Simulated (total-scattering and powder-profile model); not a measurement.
# Reading crystallite size from peak widths: LiMg

LiMg (space group P3̄m1, No. 164); a = 3.136 Å and c = 10.117 Å (computed by DFT). The lines were simulated for X-rays of 0.7293 Å with everything equal but the crystallites: large ones, ones of 8 nm and 5 nm, and ones with a microstrain of 0.2 %. The left panel shows the shape that the simulation gives one line, without its neighbours; the right one shows the widths of all lines.

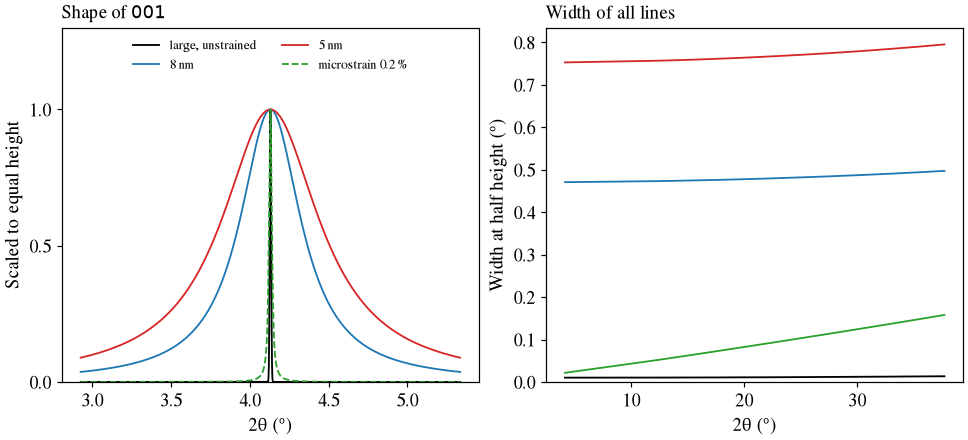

(001) at 4.1° is 0.010° wide for large, unstrained crystallites, which is the instrument's share, and 0.753° for crystallites of 5 nm. Scherrer's formula D = 0.9λ/(β cos θ), with the difference of 0.743° as β, gives 5.1 nm, close to the 5 nm put in. Microstrain, a spread of the lattice constants, broadens lines by 4ε tan θ and so acts most at high angles (0.021° to 0.158° wide over this range at 0.2 %), while the size broadens them by 1/cos θ, nearly evenly at low angles. That difference tells the two apart. The run says nothing on whether this crystal structure is the stable one.
